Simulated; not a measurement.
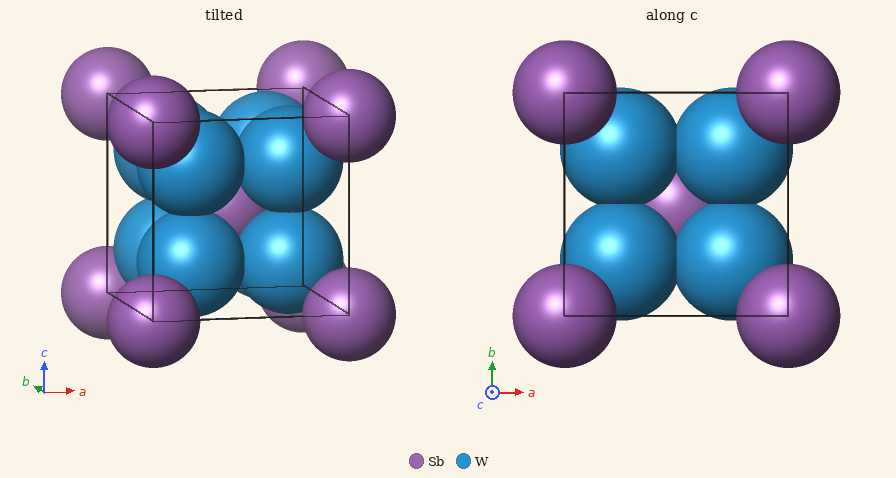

The image is a space-filling drawing of a crystal, viewed slightly off an axis and along the c axis. One conventional unit cell is framed, with atoms on its boundary repeated. Cell: a = 5.96 Å, b = 5.96 Å, c = 5.96 Å, α = 90.00°, β = 90.00°, γ = 90.00°.

The structure comes from a structure type filled with these elements by a generator (whether the compound takes this form wasn't checked). Earlier steps of the study may have refined or changed the cell and positions. It went into a calculation with the program.

> Explain the picture.

Its composition is SbW₄. The structure has Im-3m (No. 229) symmetry and a body-centred cubic lattice. The cell comprises 2 formula units: 2 Sb, 8 W. The Sb atoms are each bonded to eight W in a cubic arrangement at about 2.6 Å. The W atoms are each bonded to two Sb in a linear arrangement at about 2.6 Å. Not all metal-metal contacts are counted.

The calculation used DFT PBE, scalar-relativistic, plane waves, PAW, with wavefunction cutoff 420 eV, k-points about 0.15 Å⁻¹ apart, Gaussian smearing of 0.1 eV, no spin polarisation.

> Does it come out as a metal, or with a gap?

A metal: bands cross the Fermi level.

> What are the atomic charges by Bader's partition?

Sb -0.51 e; W +0.13 e.

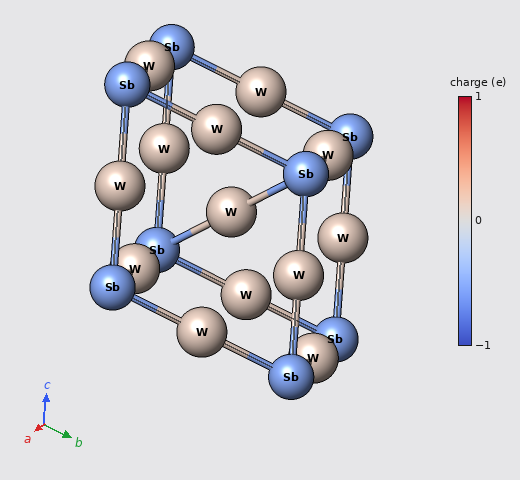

The atoms coloured by those charges. The run's cell of 5 atoms is drawn, so axes and origin can differ from the first picture.

> Is this the optimised geometry for these settings?

Yes. All forces vanish to within 0.01 eV/Å. The pressure is 0.0 GPa, close to zero.

Run time: the PBE single point behind this (5 atoms in its input) took 43 s on one thread of Intel Xeon 6975P-C (Granite Rapids), with a peak memory of 0.61 GiB. Command: `dft run input.yaml --threads 1 --pin off --max-ram 2048MiB --backend cpu --events-out ev --progress --plain --runs-dir out`. The host was shared, and the program was a development build.
